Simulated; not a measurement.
Run report: NiO₂, single-point calculation (part 1 of 2)

NiO₂ (3 atoms in the cell), computed with DFT PBE+U, scalar-relativistic, plane waves, PAW, Ueff = 7.2 eV on Ni d, spin-polarised.

The structure derives from an entry of the Crystallography Open Database. It belongs to a series of runs on one base structure; here: coarse mesh, to find the state of the open shells. Figures and captions count atoms from 1; the log counts them from 0 in places.

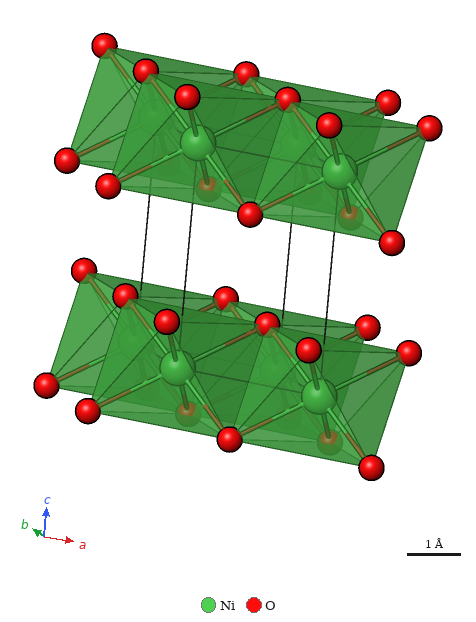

The input geometry (polyhedral view of the reduced cell, seen slightly off an axis; polyhedra are completed across the faces of the cell). An atom can appear more than once, as a periodic image.

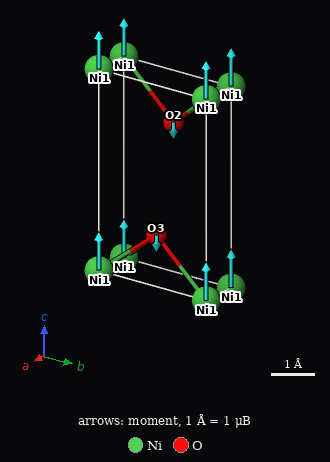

Magnetic moments of the sites as teal arrows (ball-and-stick view of the reduced cell, seen slightly off an axis; atoms are numbered from 1 in the order of the input); small moments hardly show. The run is collinear, so the axis drawn is arbitrary. Site moments: Ni1 (0.95 μB); O2, O3 (−0.44 μB). They are counted near the atoms and needn't add up to the moment of the cell.

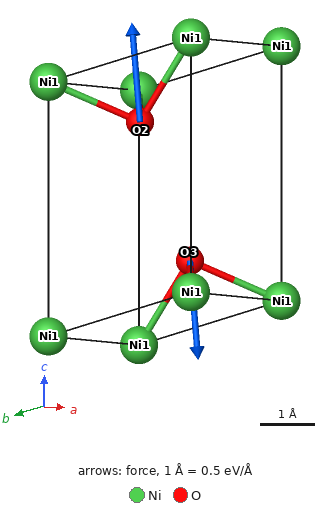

Forces on the atoms as blue arrows (ball-and-stick view of the reduced cell, seen at an oblique angle; atoms are numbered from 1 in the order of the input). The largest act on O2, O3 (0.95 eV/Å). The geometry is not a stationary point of this energy.

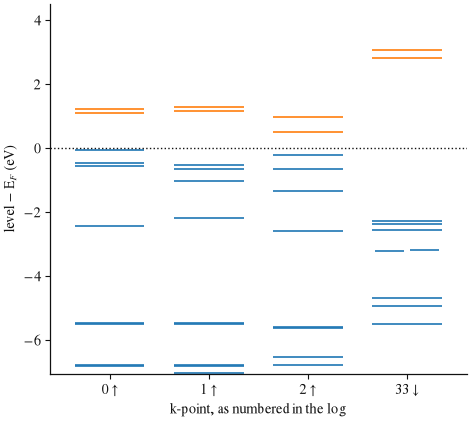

Kohn–Sham levels near the Fermi level (dotted) at the few k-points that the log prints; levels within 0.02 eV of each other stand side by side. Among these points the highest filled and lowest empty levels are 0.56 eV apart; the gap on the full mesh, 0.13 eV, has an edge at a point that isn't printed.

The input and output of the run follow.

## The input
```yaml
crystal:
  lattice:
    - [2.4376995568, -1.4070497442, 0.0]
    - [2.4376995568, 1.4070497442, 0.0]
    - [-1.6073197078, 0.0, 4.5253091771]
  atoms:
    - { symbol: Ni, position: [0.0, 0.0, 0.0], spin: 4.0 }
    - { symbol: O, position: [0.738, 0.738, 0.231] }
    - { symbol: O, position: [0.262, 0.262, 0.769] }
basis:
  ecutwfc: 420
  ecutrho_ratio: 4
kpoints:
  mp_grid: { grid: [6, 6, 3] }
hamiltonian:
  xc: pbe
  hubbard: { sites: [{ species: Ni, l: d, u_eff: 7.2 }] }
scf:
  occupations: { method: gaussian, width: 0.05 }
output:
  forces: true
  stress: true
  eigenvalues: true
  populations: true
  hubbard: { sites: [{ species: Ni, l: d }] }
magnetization:
  spin_polarized: true
```

Run as:
```bash
dft run input.yaml --threads 4 --pin off --max-ram 9216MiB --backend cpu --events-out ev --progress --plain --runs-dir out
```

## Output
```
Warning: where an SCF of this run starts from atoms to list the orders of its open shells, Ni (site 0, from 0) starts with 2.00 μB on its 3d shell, in the place of the 4.00 μB that the deck gives it: its open shells can hold no more by Hund's first rule. To start from spheres of the given moment, type scf.initial_density.shell_occupations: []
Ni: projections on atomic orbitals take those of the free atom [Ne] 3s2 3p6 3d8 4s2, of charge +0.00 (hamiltonian.pseudopotentials.projection_atoms); the dataset's partial waves leave at most 1.6e-6 of an orbital's norm unspanned inside its sphere
O: projections on atomic orbitals take those of the free atom [He] 2s2 2p4, of charge +0.00 (hamiltonian.pseudopotentials.projection_atoms); the dataset's partial waves leave at most 1.9e-8 of an orbital's norm unspanned inside its sphere
Engine: dft, aarch64-unknown-linux-gnu
Pseudopotentials: kind: paw
Pseudopotential: Ni, paw, valence charge 18, recommended cutoff 420 eV (normal), Ni.paw
Pseudopotential: O, paw, valence charge 6, recommended cutoff 420 eV (normal), O.paw
Functional definition: PBE
  parameter kappa = 0.804
  parameter beta = 0.06672455060314922
  exchange = pbe_x(kappa = kappa, mu = beta*pi^2/3)
  correlation = pbe_c(beta = beta)
Crystal: 3 atoms, lattice volume = 31.043 Å³
Basis set: ecut = 420 eV, 613 PW (Γ), exchange–correlation on 40×40×72 points (8 copies of the dense FFT grid, shifted against one another)
Bands: 21, of which v1, the nominal top of the filled ones, is band 15 counted from 1 (14 counted from 0)
Symmetry: 4 space group operations
Space group: C2/m (ITA 12), of the structure as read, at distance tolerance 3.1e-5 Å
Magnetic group: BNS 12.58 (UNI 65), of the structure as read, at distance tolerance 3.1e-5 Å
k-points: 34 of 108
Non-local potential: Ni, projectors of the file, l = 0: 3, l = 1: 2, l = 2: 3, l = 3: 1
Non-local potential: O, projectors of the file, l = 0: 2, l = 1: 2, l = 2: 1
PAW form: soft (Blöchl's): semilocal exchange-correlation on the pseudo side does not see the compensation charge
PAW one-centre angular grid: Ni, 590 points (default); XC on 64 Gauss nodes
PAW one-centre angular grid: O, 110 points (default); XC on 64 Gauss nodes
Initial density: superposition of atomic densities (chi_scale 0.1, normalization cell, long waves kept (reshape's long-wave potential 0.20 eV rms))
Starting moments: Σ|m| = 4 μB on 1 of 3 sites
Initial wavefunctions: pseudopotential atomic-orbital guess
Functional: x = pbe(κ = 0.804, μ = 0.2195149727645171), c = pbe(β = 0.06672455060314922)
SCF iter   1: F=—  HF=-6967.103530 eV  |F-HF|=—  |Δ(HF+E_count)|=         —  Δρ=4.51e-1 (↑1.27e-1 ↓4.51e-1)  dr2=3.87e1  dr2_m=2.12e1  M=0.641 μB ∫|m|=0.769 μB  β_m=0.30  ethr=3.10e-3  ⟨swp⟩=5.4  Hψ=6071  notcnv=0
preconditioner: auto → none  [metal: Δε(μ)=0.004 eV  Ē_g=16.832 eV  σ=0.050 eV  W_gap=0.05  n_scr=8 (ndim 8)  ℏωp=31.3 eV  f_vac=0.065  D(μ)=3.52/eV (n_scr^D=48)  sad-step TF]
SCF iter   2: F=—  HF=-6965.594534 eV  |F-HF|=—  |Δ(HF+E_count)|=    1.51e0  Δρ=1.31e-1 (↑1.31e-1 ↓4.59e-2)  dr2=3.84e0  dr2_m=9.59e-1  M=2.320 μB ∫|m|=2.324 μB  β_m=0.30  ethr=3.10e-3  ⟨swp⟩=3.2  Hψ=3807  notcnv=0  defer=106
SCF iter   3: F=—  HF=-6965.575463 eV  |F-HF|=—  |Δ(HF+E_count)|=   1.91e-2  Δρ=1.58e-1 (↑1.07e-1 ↓1.58e-1)  dr2=2.00e0  dr2_m=4.71e0  M=0.659 μB ∫|m|=1.536 μB  β_m=0.30  ethr=3.10e-3  ⟨swp⟩=2.8  Hψ=3106  notcnv=0  defer=97
SCF iter   4: F=—  HF=-6966.526383 eV  |F-HF|=—  |Δ(HF+E_count)|=   9.51e-1  Δρ=1.07e-1 (↑1.07e-1 ↓4.99e-2)  dr2=3.43e0  dr2_m=9.57e-1  M=1.091 μB ∫|m|=1.904 μB  β_m=0.30  ethr=3.10e-3  ⟨swp⟩=3.1  Hψ=2631  notcnv=0  defer=91
SCF iter   5: F=—  HF=-6966.765075 eV  |F-HF|=—  |Δ(HF+E_count)|=   2.39e-1  Δρ=9.23e-2 (↑8.28e-2 ↓9.23e-2)  dr2=7.09e-2  dr2_m=2.12e0  M=0.213 μB ∫|m|=1.850 μB  β_m=0.30  ethr=3.10e-3  ⟨swp⟩=2.9  Hψ=2642  notcnv=0  defer=94
SCF iter   6: F=—  HF=-6967.298344 eV  |F-HF|=—  |Δ(HF+E_count)|=   5.33e-1  Δρ=7.91e-2 (↑6.49e-2 ↓7.91e-2)  dr2=1.30e-1  dr2_m=1.43e0  M=0.000 μB ∫|m|=1.905 μB  β_m=0.30  ethr=2.36e-4  ⟨swp⟩=2.3  Hψ=2274  notcnv=0  defer=102
SCF iter   7: F=—  HF=-6967.605312 eV  |F-HF|=—  |Δ(HF+E_count)|=   3.07e-1  Δρ=5.08e-2 (↑5.08e-2 ↓5.05e-2)  dr2=2.83e-3  dr2_m=7.26e-1  M=-0.000 μB ∫|m|=1.913 μB  β_m=0.30  ethr=2.36e-4  ⟨swp⟩=2.0  Hψ=1998  notcnv=0  defer=102
SCF iter   8: F=—  HF=-6967.782005 eV  |F-HF|=—  |Δ(HF+E_count)|=   1.77e-1  Δρ=3.90e-2 (↑3.90e-2 ↓3.45e-2)  dr2=1.92e-2  dr2_m=3.79e-1  M=-0.000 μB ∫|m|=1.916 μB  β_m=0.30  ethr=9.44e-6  ⟨swp⟩=2.0  Hψ=2739  notcnv=0  defer=105
Mixer restart at iter 8: flushing history
spin-set hold released at iteration 8 (site moments contracting): the magnetisation degrees of freedom join the quasi-Newton model from the next iteration; the mixer history was flushed
SCF iter   9: F=—  HF=-6967.872258 eV  |F-HF|=—  |Δ(HF+E_count)|=   9.03e-2  Δρ=2.76e-2 (↑2.43e-2 ↓2.76e-2)  dr2=5.06e-3  dr2_m=1.90e-1  M=-0.000 μB ∫|m|=1.921 μB  β_m=0.60  ethr=9.44e-6  ⟨swp⟩=2.3  Hψ=2938  notcnv=0  defer=105
SCF iter  10: F=—  HF=-6968.208897 eV  |F-HF|=—  |Δ(HF+E_count)|=   3.37e-1  Δρ=5.21e-2 (↑5.21e-2 ↓3.70e-2)  dr2=1.89e0  dr2_m=2.83e-2  M=0.000 μB ∫|m|=1.871 μB  β_m=0.30  ethr=9.44e-6  ⟨swp⟩=3.9  Hψ=3877  notcnv=0  defer=104  recentre
SCF iter  11: F=—  HF=-6967.961569 eV  |F-HF|=—  |Δ(HF+E_count)|=   2.47e-1  Δρ=5.61e-3 (↑5.61e-3 ↓5.36e-3)  dr2=1.97e-4  dr2_m=8.39e-3  M=-0.000 μB ∫|m|=1.935 μB  β_m=0.67  ethr=9.44e-6  ⟨swp⟩=3.1  Hψ=4000  notcnv=0  defer=122
SCF iter  12: F=—  HF=-6967.966490 eV  |F-HF|=—  |Δ(HF+E_count)|=   4.92e-3  Δρ=1.65e-3 (↑6.83e-4 ↓1.65e-3)  dr2=3.91e-4  dr2_m=3.32e-4  M=-0.000 μB ∫|m|=1.952 μB  β_m=0.83  ethr=6.56e-7  ⟨swp⟩=2.4  Hψ=2677  notcnv=0  defer=119
SCF iter  13: F=—  HF=-6967.967220 eV  |F-HF|=—  |Δ(HF+E_count)|=   7.30e-4  Δρ=9.39e-4 (↑9.39e-4 ↓4.12e-4)  dr2=2.08e-4  dr2_m=9.28e-5  M=-0.000 μB ∫|m|=1.980 μB  β_m=0.92  ethr=6.56e-7  ⟨swp⟩=2.4  Hψ=2346  notcnv=0  defer=119
SCF iter  14: F=—  HF=-6967.967436 eV  |F-HF|=—  |Δ(HF+E_count)|=   2.16e-4  Δρ=7.34e-4 (↑7.34e-4 ↓4.18e-4)  dr2=1.30e-4  dr2_m=4.09e-5  M=-0.000 μB ∫|m|=1.996 μB  β_m=0.77  ethr=6.56e-7  ⟨swp⟩=2.0  Hψ=2088  notcnv=0  defer=119
SCF iter  15: F=—  HF=-6967.967434 eV  |F-HF|=—  |Δ(HF+E_count)|=   1.35e-6  Δρ=2.63e-4 (↑3.77e-5 ↓2.63e-4)  dr2=1.68e-5  dr2_m=4.72e-6  M=-0.000 μB ∫|m|=2.005 μB  β_m=0.84  ethr=4.32e-7  ⟨swp⟩=2.0  Hψ=2261  notcnv=0  defer=119
SCF iter  16: F=—  HF=-6967.967442 eV  |F-HF|=—  |Δ(HF+E_count)|=   7.24e-6  Δρ=9.25e-5 (↑3.02e-5 ↓9.25e-5)  dr2=2.33e-6  dr2_m=6.28e-7  M=-0.000 μB ∫|m|=2.010 μB  β_m=0.92  ethr=5.60e-8  ⟨swp⟩=1.5  Hψ=1561  notcnv=0  defer=119
SCF iter  17: F=—  HF=-6967.967443 eV  |F-HF|=—  |Δ(HF+E_count)|=   1.47e-6  Δρ=3.32e-5 (↑2.40e-5 ↓3.32e-5)  dr2=4.43e-7  dr2_m=1.42e-7  M=-0.000 μB ∫|m|=2.011 μB  β_m=0.96  ethr=7.77e-9  ⟨swp⟩=2.0  Hψ=1855  notcnv=0  defer=119
SCF iter  18: F=—  HF=-6967.967444 eV  |F-HF|=—  |Δ(HF+E_count)|=   4.08e-7  Δρ=2.98e-5 (↑1.30e-5 ↓2.98e-5)  dr2=3.12e-7  dr2_m=4.53e-8  M=-0.000 μB ∫|m|=2.012 μB  β_m=0.95  ethr=1.48e-9  ⟨swp⟩=2.0  Hψ=2038  notcnv=0  defer=119
iter 19 met the thresholds in force, and the SCF goes on: an eigenvalue changes by 1.89 meV, over its tolerance of 0.50 meV (output.eigenvalues, Limitations)
SCF iter  19: F=-6967.967444 eV  HF=-6967.967444 eV  |F-HF|=9.23e-8  |Δ(HF+E_count)|=   9.60e-8  Δρ=1.29e-5 (↑1.29e-5 ↓9.49e-6)  dr2=9.80e-8  dr2_m=3.65e-9  M=-0.000 μB ∫|m|=2.012 μB  β_m=0.97  ethr=3.33e-10  ⟨swp⟩=8.7  Hψ=7405  notcnv=0
SCF iter  20: F=-6967.967444 eV  HF=-6967.967444 eV  |F-HF|=1.13e-9  |Δ(HF+E_count)|=   4.98e-9  Δρ=2.47e-6 (↑2.36e-6 ↓2.47e-6)  dr2=2.73e-9  dr2_m=7.09e-10  M=-0.000 μB ∫|m|=2.012 μB  ethr=3.27e-10  ⟨swp⟩=2.5  Hψ=4499  notcnv=0
SCF 1 converged in 20 iterations: F = -6967.967444 eV  dr2 = 2.73e-9
  greatest PAW one-centre occupation: 1.000 electrons in one spin orbital (limit 2), on the Ni atom at site 0 (counted from 0), in its partial waves of l = 1
Symmetry: 1 space group operations
k-points: 56 of 108 (time reversal used)
Starting moments: Σ|m| = 2 μB on 1 of 3 sites
```

Cost: the PBE+U single point behind this (3 atoms in its input) needed 8.3 s (wall time) on 4 threads of Arm Neoverse V1, with a peak memory of 0.4 GiB. The host was shared, and the program was a development build.
